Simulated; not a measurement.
# Sn2GeO3: geometry relaxation (part 1 of 2)

The run: geometry relaxation of Sn2GeO3 (Cmmm, 6 atoms in the cell). Method and program: DFT PBE, scalar-relativistic, plane waves, PAW, no spin polarisation.

The structure was made by a generator, so it may or may not be a known phase. Figures and captions count atoms from 1; the log counts them from 0 in places.

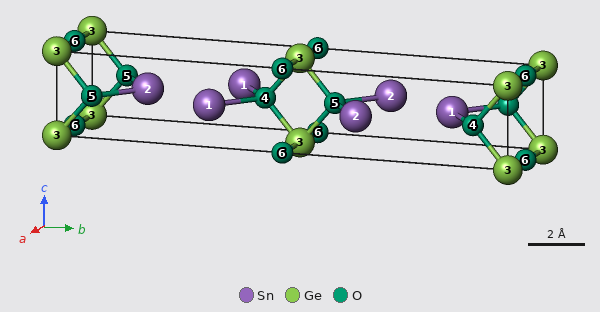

Figure 1. The input geometry (ball-and-stick view of the cell 2 times as large as that of the calculation, set on its symmetry axes, seen slightly off an axis; atoms are numbered from 1 in the order of the input). Near neighbours in the crystal (not all of them lie inside the picture): Sn has 2 O at 2.35 Å; Ge has 6 O at 1.84 to 2.03 Å; O has 2 Ge at 2.03 Å and 2 Sn at 2.35 Å; O has 2 Ge at 1.84 Å.

**The input**
```yaml
crystal:
  lattice:
    - [1.8369272375, -8.575530028, 0.0]
    - [1.8369272375, 8.575530028, 0.0]
    - [0.0, 0.0, 3.0769434358]
  atoms:
    - { symbol: Sn, position: [0.6624379607, 0.3375620393, 0.5] }
    - { symbol: Sn, position: [0.3375620393, 0.6624379607, 0.5] }
    - { symbol: Ge, position: [0.0, 0.0, 0.0] }
    - { symbol: O, position: [0.0773003076, 0.9226996924, 0.5] }
    - { symbol: O, position: [0.9226996924, 0.0773003076, 0.5] }
    - { symbol: O, position: [0.5, 0.5, 0.0] }
basis:
  ecutwfc: 420
kpoints:
  mp_grid: { grid: [10, 10, 12] }
hamiltonian:
  xc: pbe
scf:
  occupations: { method: gaussian, width: 0.1 }
output:
  forces: true
  stress: true
  eigenvalues: true
relax:
  adjacent_minimum: "off"
  f_tol: 0.01
  max_steps: 30
  cell: { stress_tol: 0.1, fix: [volume] }
```

Run as:
```bash
dft run input.yaml --threads 1 --pin off --max-ram 2560MiB --backend cpu --events-out ev --progress --plain --runs-dir out
```

**Output**
```
basis.fft_grid_basis auto: the FFT boxes are laid along the combinations [[1, 1, 0], [0, 1, 0], [0, 0, 1]] of the cell's own vectors, 3.674, 8.770 and 3.077 Å long. The dense box has 25×60×24 points. Along the cell's own vectors, as sized, it would have 60×60×24, 2.40 times as many. Of the 8 symmetry operations that the crystal satisfies within crystal.symmetry.tolerance (time reversal apart; of a slab, those that keep its plane) the dense box along the cell's own vectors carries 8, and the one as laid loses 4 of those. basis.fft_grid_basis: typed keeps the cell's own vectors: state it where this run's energies or levels are differenced outside the engine with another run's, or held beside a run that keeps those vectors.
Engine: dft, x86_64-unknown-linux-gnu
Pseudopotentials: kind: paw
Pseudopotential: Sn, paw, valence charge 14, recommended cutoff 420 eV (normal), Sn.paw
Pseudopotential: Ge, paw, valence charge 14, recommended cutoff 420 eV (normal), Ge.paw
Pseudopotential: O, paw, valence charge 6, recommended cutoff 420 eV (normal), O.paw
Functional definition: PBE
  parameter kappa = 0.804
  parameter beta = 0.06672455060314922
  exchange = pbe_x(kappa = kappa, mu = beta*pi^2/3)
  correlation = pbe_c(beta = beta)
Crystal: 6 atoms, lattice volume = 96.940 Å³
Basis set: ecut = 420 eV, 1873 PW (Γ), FFT grids on a1+a2, a2, a3, exchange–correlation on 50×120×48 points (8 copies of the dense FFT grid, shifted against one another)
Bands: 36, of which v1, the nominal top of the filled ones, is band 30 counted from 1 (29 counted from 0)
Symmetry: 8 space group operations
Space group: Cmmm (ITA 65), of the structure as read, at distance tolerance 4.6e-5 Å
k-points: 217 of 1200
Non-local potential: Sn, projectors of the file, l = 0: 2, l = 1: 2, l = 2: 2, l = 3: 2
Non-local potential: Ge, projectors of the file, l = 0: 2, l = 1: 2, l = 2: 3, l = 3: 1
Non-local potential: O, projectors of the file, l = 0: 2, l = 1: 2, l = 2: 1
PAW form: soft (Blöchl's): semilocal exchange-correlation on the pseudo side does not see the compensation charge
PAW one-centre angular grid: Sn, 590 points (default); XC on 64 Gauss nodes
PAW one-centre angular grid: Ge, 590 points (default); XC on 64 Gauss nodes
PAW one-centre angular grid: O, 110 points (default); XC on 64 Gauss nodes
Initial density: superposition of atomic densities (neutral atoms: chi_scale 0, normalization atom), corrected by the library's trained network
Initial wavefunctions: pseudopotential atomic-orbital guess
Functional: x = pbe(κ = 0.804, μ = 0.2195149727645171), c = pbe(β = 0.06672455060314922)
SCF iter   1: F=—  HF=-18044.209747 eV  |F-HF|=—  |Δ(HF+E_count)|=         —  Δρ=3.96e-3  dr2=2.50e-2  ethr=1.77e-3  ⟨swp⟩=6.5  Hψ=32520  notcnv=0  defer=14
preconditioner: auto → Kerker (q_TF=auto, 2.519 Å⁻¹)  [metal: Δε(μ)=0.006 eV  Ē_g=18.709 eV  σ=0.100 eV  W_gap=0.03  n_scr=28 (ndim 8)  ℏωp=29.2 eV  f_vac=0.001  D(μ)=1.82/eV (n_scr^D=8)]
SCF iter   2: F=—  HF=-18044.205701 eV  |F-HF|=—  |Δ(HF+E_count)|=   4.05e-3  Δρ=2.08e-3  dr2=1.04e-2  ethr=4.17e-5  ⟨swp⟩=2.0  Hψ=15232  notcnv=0  defer=18
SCF iter   3: F=—  HF=-18044.204785 eV  |F-HF|=—  |Δ(HF+E_count)|=   9.16e-4  Δρ=1.31e-3  dr2=5.18e-3  ethr=1.74e-5  ⟨swp⟩=2.1  Hψ=13215  notcnv=0  defer=18
SCF iter   4: F=—  HF=-18044.203986 eV  |F-HF|=—  |Δ(HF+E_count)|=   7.99e-4  Δρ=5.26e-4  dr2=9.98e-4  ethr=8.63e-6  ⟨swp⟩=1.6  Hψ=7889  notcnv=0  defer=19
SCF iter   5: F=—  HF=-18044.203877 eV  |F-HF|=—  |Δ(HF+E_count)|=   1.09e-4  Δρ=3.01e-4  dr2=2.49e-4  ethr=1.66e-6  ⟨swp⟩=2.2  Hψ=10590  notcnv=0  defer=19
SCF iter   6: F=—  HF=-18044.203852 eV  |F-HF|=—  |Δ(HF+E_count)|=   2.48e-5  Δρ=1.44e-4  dr2=5.77e-5  ethr=4.15e-7  ⟨swp⟩=2.0  Hψ=9616  notcnv=0  defer=19
SCF iter   7: F=—  HF=-18044.203826 eV  |F-HF|=—  |Δ(HF+E_count)|=   2.59e-5  Δρ=1.14e-4  dr2=1.43e-5  ethr=9.61e-8  ⟨swp⟩=2.0  Hψ=14080  notcnv=0  defer=19
SCF iter   8: F=—  HF=-18044.203822 eV  |F-HF|=—  |Δ(HF+E_count)|=   4.26e-6  Δρ=3.35e-5  dr2=1.55e-6  ethr=2.38e-8  ⟨swp⟩=2.0  Hψ=14059  notcnv=0  defer=19
SCF iter   9: F=—  HF=-18044.203822 eV  |F-HF|=—  |Δ(HF+E_count)|=   1.36e-7  Δρ=1.15e-5  dr2=1.17e-7  ethr=2.58e-9  ⟨swp⟩=2.0  Hψ=14005  notcnv=0  defer=19
SCF iter  10: F=-18044.203822 eV  HF=-18044.203822 eV  |F-HF|=1.12e-8  |Δ(HF+E_count)|=   2.73e-8  Δρ=5.65e-6  dr2=2.85e-8  ethr=1.67e-10  ⟨swp⟩=9.4  Hψ=30960  notcnv=0
SCF 1 converged in 10 iterations: F = -18044.203822 eV  dr2 = 2.85e-8
  greatest PAW one-centre occupation: 0.999 electrons in one spin orbital (limit 2), on the Ge atom at site 2 (counted from 0), in its partial waves of l = 2
relax step   1: F+E_penalty+E_count = -18044.20382201 eV  Δ(F+E_penalty+E_count) = +0.000e0 eV  max|allowed force component| = 2.302e-1 eV/Å  Δτ_max = 0.0000 Å  P = -3.036 GPa  Ω = 96.940 Å³  fix = [volume]  reactions: volume -3.036 GPa  (10 SCF iters, dr2 threshold 1.00e-7 eV, accepted)
Basis set: ecut = 420 eV, 1861 PW (Γ), FFT grids on a1+a2, a2, a3, exchange–correlation on 50×120×48 points (8 copies of the dense FFT grid, shifted against one another)
Initial density: handed on by an earlier stage of this run
Initial wavefunctions: those handed on with the density
iter 1 solved again at ethr=1.28e-4 eV; its pass at ethr=3.10e-3 eV (dr2=7.67e-2 eV) is discarded
SCF iter   1: F=—  HF=-18044.227999 eV  |F-HF|=—  |Δ(HF+E_count)|=         —  Δρ=6.83e-3  dr2=7.71e-2  ethr=1.28e-4  ⟨swp⟩=1.1  Hψ=37727  notcnv=0
preconditioner: auto → Kerker (q_TF=auto, 2.519 Å⁻¹)  [metal: Δε(μ)=0.013 eV  Ē_g=18.883 eV  σ=0.100 eV  W_gap=0.08  n_scr=28 (ndim 8)  ℏωp=29.2 eV  f_vac=0.005  D(μ)=1.96/eV (n_scr^D=8)]
SCF iter   2: F=—  HF=-18044.214475 eV  |F-HF|=—  |Δ(HF+E_count)|=   1.35e-2  Δρ=3.14e-3  dr2=2.17e-2  ethr=1.28e-4  ⟨swp⟩=2.3  Hψ=10991  notcnv=0
SCF iter   3: F=—  HF=-18044.210163 eV  |F-HF|=—  |Δ(HF+E_count)|=   4.31e-3  Δρ=1.59e-3  dr2=5.45e-3  ethr=3.62e-5  ⟨swp⟩=2.6  Hψ=12969  notcnv=0
SCF iter   4: F=—  HF=-18044.209276 eV  |F-HF|=—  |Δ(HF+E_count)|=   8.87e-4  Δρ=5.89e-4  dr2=1.00e-3  ethr=9.08e-6  ⟨swp⟩=2.1  Hψ=9772  notcnv=0
SCF iter   5: F=—  HF=-18044.209106 eV  |F-HF|=—  |Δ(HF+E_count)|=   1.70e-4  Δρ=3.39e-4  dr2=2.35e-4  ethr=1.67e-6  ⟨swp⟩=2.1  Hψ=8715  notcnv=0
SCF iter   6: F=—  HF=-18044.209032 eV  |F-HF|=—  |Δ(HF+E_count)|=   7.40e-5  Δρ=1.74e-4  dr2=8.60e-5  ethr=3.91e-7  ⟨swp⟩=2.0  Hψ=10546  notcnv=0
SCF iter   7: F=—  HF=-18044.209028 eV  |F-HF|=—  |Δ(HF+E_count)|=   3.80e-6  Δρ=7.55e-5  dr2=2.06e-5  ethr=1.43e-7  ⟨swp⟩=2.0  Hψ=8742  notcnv=0
SCF iter   8: F=—  HF=-18044.209027 eV  |F-HF|=—  |Δ(HF+E_count)|=   9.97e-7  Δρ=2.22e-5  dr2=1.63e-6  ethr=3.44e-8  ⟨swp⟩=2.0  Hψ=9431  notcnv=0
SCF iter   9: F=-18044.209027 eV  HF=-18044.209027 eV  |F-HF|=9.59e-8  |Δ(HF+E_count)|=   1.14e-8  Δρ=7.20e-6  dr2=1.93e-7  ethr=1.00e-9  ⟨swp⟩=6.6  Hψ=30350  notcnv=0
SCF 2 converged in 9 iterations: F = -18044.209027 eV  dr2 = 1.93e-7
relax step   2: F+E_penalty+E_count = -18044.20902677 eV  Δ(F+E_penalty+E_count) = -5.205e-3 eV  max|allowed force component| = 2.159e-1 eV/Å  Δτ_max = 0.0764 Å  P = -0.813 GPa  Ω = 96.940 Å³  energy of the carried Pulay correction = +8.203e-17 eV  fix = [volume]  reactions: volume -0.813 GPa  (9 SCF iters, dr2 threshold 6.00e-7 eV, accepted)
iter 1 solved again at ethr=2.32e-5 eV; its pass at ethr=3.10e-3 eV (dr2=1.39e-2 eV) is discarded
SCF iter   1: F=—  HF=-18044.219083 eV  |F-HF|=—  |Δ(HF+E_count)|=         —  Δρ=2.69e-3  dr2=1.40e-2  ethr=2.32e-5  ⟨swp⟩=2.0  Hψ=33016  notcnv=0
preconditioner: auto → Kerker (q_TF=auto, 2.519 Å⁻¹)  [metal: Δε(μ)=0.004 eV  Ē_g=18.780 eV  σ=0.100 eV  W_gap=0.02  n_scr=28 (ndim 8)  ℏωp=29.2 eV  f_vac=0.002  D(μ)=1.86/eV (n_scr^D=8)]
SCF iter   2: F=—  HF=-18044.216824 eV  |F-HF|=—  |Δ(HF+E_count)|=   2.26e-3  Δρ=1.31e-3  dr2=4.54e-3  ethr=2.32e-5  ⟨swp⟩=1.2  Hψ=7966  notcnv=0
SCF iter   3: F=—  HF=-18044.215990 eV  |F-HF|=—  |Δ(HF+E_count)|=   8.35e-4  Δρ=7.05e-4  dr2=1.10e-3  ethr=7.56e-6  ⟨swp⟩=2.7  Hψ=13059  notcnv=0
SCF iter   4: F=—  HF=-18044.215832 eV  |F-HF|=—  |Δ(HF+E_count)|=   1.58e-4  Δρ=2.61e-4  dr2=2.34e-4  ethr=1.83e-6  ⟨swp⟩=2.1  Hψ=9346  notcnv=0
SCF iter   5: F=—  HF=-18044.215745 eV  |F-HF|=—  |Δ(HF+E_count)|=   8.64e-5  Δρ=1.43e-4  dr2=5.57e-5  ethr=3.89e-7  ⟨swp⟩=1.9  Hψ=8342  notcnv=0
SCF iter   6: F=—  HF=-18044.215739 eV  |F-HF|=—  |Δ(HF+E_count)|=   6.08e-6  Δρ=7.68e-5  dr2=1.78e-5  ethr=9.28e-8  ⟨swp⟩=2.0  Hψ=10407  notcnv=0
SCF iter   7: F=—  HF=-18044.215738 eV  |F-HF|=—  |Δ(HF+E_count)|=   1.18e-6  Δρ=3.98e-5  dr2=3.38e-6  ethr=2.97e-8  ⟨swp⟩=2.3  Hψ=10973  notcnv=0
SCF iter   8: F=-18044.215738 eV  HF=-18044.215738 eV  |F-HF|=1.09e-7  |Δ(HF+E_count)|=   3.58e-7  Δρ=9.58e-6  dr2=2.59e-7  ethr=1.00e-9  ⟨swp⟩=3.6  Hψ=30969  notcnv=0
the search or the solves at the SCF's close seem to have found levels that the self-consistency loop had missed (the run counts 1). By its estimate they hold under 1e-12 electrons; where the run keeps them, the occupations were computed again with them
SCF 3 converged in 8 iterations: F = -18044.215738 eV  dr2 = 2.59e-7
relax step   3: F+E_penalty+E_count = -18044.21573751 eV  Δ(F+E_penalty+E_count) = -6.711e-3 eV  max|allowed force component| = 4.801e-2 eV/Å  Δτ_max = 0.0310 Å  P = -1.706 GPa  Ω = 96.940 Å³  energy of the carried Pulay correction = -1.641e-16 eV  fix = [volume]  reactions: volume -1.706 GPa  (8 SCF iters, dr2 threshold 6.00e-7 eV, accepted)
Basis set: ecut = 420 eV, 1857 PW (Γ), FFT grids on a1+a2, a2, a3, exchange–correlation on 50×120×48 points (8 copies of the dense FFT grid, shifted against one another)
iter 1 solved again at ethr=2.53e-7 eV; its pass at ethr=3.10e-3 eV (dr2=1.52e-4 eV) is discarded
SCF iter   1: F=—  HF=-18044.216550 eV  |F-HF|=—  |Δ(HF+E_count)|=         —  Δρ=4.26e-4  dr2=1.65e-4  ethr=2.53e-7  ⟨swp⟩=2.8  Hψ=36636  notcnv=0
preconditioner: auto → Kerker (q_TF=auto, 2.519 Å⁻¹)  [metal: Δε(μ)=0.011 eV  Ē_g=18.795 eV  σ=0.100 eV  W_gap=0.06  n_scr=28 (ndim 8)  ℏωp=29.2 eV  f_vac=0.002  D(μ)=1.88/eV (n_scr^D=8)]
SCF iter   2: F=—  HF=-18044.216477 eV  |F-HF|=—  |Δ(HF+E_count)|=   7.33e-5  Δρ=1.82e-4  dr2=7.97e-5  ethr=2.53e-7  ⟨swp⟩=2.0  Hψ=10511  notcnv=0
SCF iter   3: F=—  HF=-18044.216473 eV  |F-HF|=—  |Δ(HF+E_count)|=   3.97e-6  Δρ=1.00e-4  dr2=4.14e-5  ethr=1.33e-7  ⟨swp⟩=1.0  Hψ=7812  notcnv=0
SCF iter   4: F=—  HF=-18044.216468 eV  |F-HF|=—  |Δ(HF+E_count)|=   5.08e-6  Δρ=3.50e-5  dr2=5.63e-6  ethr=6.91e-8  ⟨swp⟩=2.1  Hψ=9961  notcnv=0
SCF iter   5: F=—  HF=-18044.216467 eV  |F-HF|=—  |Δ(HF+E_count)|=   8.83e-7  Δρ=2.45e-5  dr2=1.83e-6  ethr=9.38e-9  ⟨swp⟩=2.0  Hψ=12179  notcnv=0
SCF iter   6: F=—  HF=-18044.216466 eV  |F-HF|=—  |Δ(HF+E_count)|=   4.19e-7  Δρ=1.04e-5  dr2=2.27e-7  ethr=3.04e-9  ⟨swp⟩=2.0  Hψ=13077  notcnv=0
SCF iter   7: F=-18044.216466 eV  HF=-18044.216466 eV  |F-HF|=4.42e-8  |Δ(HF+E_count)|=   8.75e-9  Δρ=8.15e-6  dr2=5.78e-8  ethr=3.10e-10  ⟨swp⟩=4.6  Hψ=24825  notcnv=0
SCF 4 converged in 7 iterations: F = -18044.216466 eV  dr2 = 5.78e-8
relax step   4: F+E_penalty+E_count = -18044.21646629 eV  Δ(F+E_penalty+E_count) = -7.288e-4 eV  max|allowed force component| = 2.100e-2 eV/Å  Δτ_max = 0.0038 Å  P = -1.628 GPa  Ω = 96.940 Å³  fix = [volume]  reactions: volume -1.628 GPa  (7 SCF iters, dr2 threshold 1.86e-7 eV, accepted)
iter 1 solved again at ethr=3.86e-7 eV; its pass at ethr=3.10e-3 eV (dr2=2.31e-4 eV) is discarded
SCF iter   1: F=—  HF=-18044.216955 eV  |F-HF|=—  |Δ(HF+E_count)|=         —  Δρ=5.32e-4  dr2=2.51e-4  ethr=3.86e-7  ⟨swp⟩=3.0  Hψ=38152  notcnv=0
preconditioner: auto → Kerker (q_TF=auto, 2.519 Å⁻¹)  [metal: Δε(μ)=0.013 eV  Ē_g=18.795 eV  σ=0.100 eV  W_gap=0.07  n_scr=28 (ndim 8)  ℏωp=29.2 eV  f_vac=0.002  D(μ)=1.85/eV (n_scr^D=8)]
SCF iter   2: F=—  HF=-18044.216925 eV  |F-HF|=—  |Δ(HF+E_count)|=   3.02e-5  Δρ=2.34e-4  dr2=1.16e-4  ethr=3.86e-7  ⟨swp⟩=2.0  Hψ=10512  notcnv=0
SCF iter   3: F=—  HF=-18044.216918 eV  |F-HF|=—  |Δ(HF+E_count)|=   6.13e-6  Δρ=1.24e-4  dr2=5.46e-5  ethr=1.93e-7  ⟨swp⟩=1.0  Hψ=7812  notcnv=0
SCF iter   4: F=—  HF=-18044.216860 eV  |F-HF|=—  |Δ(HF+E_count)|=   5.90e-5  Δρ=5.57e-5  dr2=8.83e-6  ethr=9.09e-8  ⟨swp⟩=2.4  Hψ=10329  notcnv=0
SCF iter   5: F=—  HF=-18044.216858 eV  |F-HF|=—  |Δ(HF+E_count)|=   1.10e-6  Δρ=4.18e-5  dr2=3.78e-6  ethr=1.47e-8  ⟨swp⟩=2.0  Hψ=14231  notcnv=0
SCF iter   6: F=—  HF=-18044.216858 eV  |F-HF|=—  |Δ(HF+E_count)|=   6.42e-7  Δρ=1.38e-5  dr2=4.00e-7  ethr=6.30e-9  ⟨swp⟩=2.6  Hψ=12891  notcnv=0
SCF iter   7: F=—  HF=-18044.216858 eV  |F-HF|=—  |Δ(HF+E_count)|=   4.06e-8  Δρ=1.14e-5  dr2=1.48e-7  ethr=6.67e-10  ⟨swp⟩=2.0  Hψ=14346  notcnv=0
SCF iter   8: F=-18044.216858 eV  HF=-18044.216858 eV  |F-HF|=2.76e-9  |Δ(HF+E_count)|=   4.63e-8  Δρ=3.72e-6  dr2=1.66e-8  ethr=1.62e-10  ⟨swp⟩=4.5  Hψ=25081  notcnv=0
SCF 5 converged in 8 iterations: F = -18044.216858 eV  dr2 = 1.66e-8
relax step   5: F+E_penalty+E_count = -18044.21685776 eV  Δ(F+E_penalty+E_count) = -3.915e-4 eV  max|allowed force component| = 6.859e-4 eV/Å  Δτ_max = 0.0039 Å  P = -1.559 GPa  Ω = 96.940 Å³  fix = [volume]  reactions: volume -1.559 GPa  (8 SCF iters, dr2 threshold 9.72e-8 eV, accepted)
Initial wavefunctions: pseudopotential atomic-orbital guess (no wavefunctions were taken with the density)
iter 1 solved again at ethr=1.73e-7 eV; its pass at ethr=3.10e-3 eV (dr2=1.04e-4 eV) is discarded
```

The PBE fixed-volume relaxation behind this (6 atoms in its input) took 80 s of wall time on one thread of AMD EPYC 9R45 (Zen 5), with a peak memory of 0.83 GiB. The host was shared with other jobs. The program was a development build.
